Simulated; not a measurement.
# Electron bands of TiI₂

A single layer of TiI₂ with a hexagonal cell, 3.5 Å from its lowest to its highest nuclei; a = 3.853 Å in the plane. These bands were calculated with the PBE functional (a plane-wave cutoff of 420 eV and 8 × 8 × 1 k-points). Zero is the Fermi level.

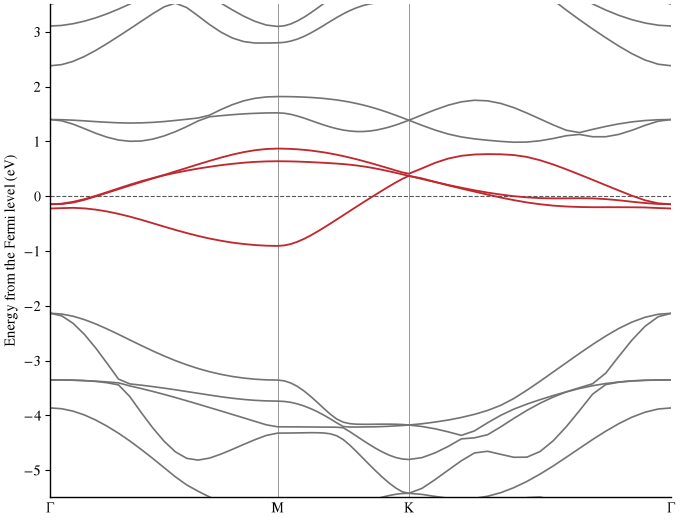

Three bands cross the Fermi level on these lines, so there is no gap. The lowest of them runs from −0.91 eV at M to 0.37 eV at K. Another, higher up, runs from −0.15 eV at Γ to 0.64 eV at M. Spin–orbit coupling is left out.

Measured cost: 2.4 s on 4 threads of Intel Xeon Platinum 8488C (Sapphire Rapids), shared host (SCF and bands, PBE, TiI2, 3 atoms, k-mesh 8×8×1, cutoff 420 eV).
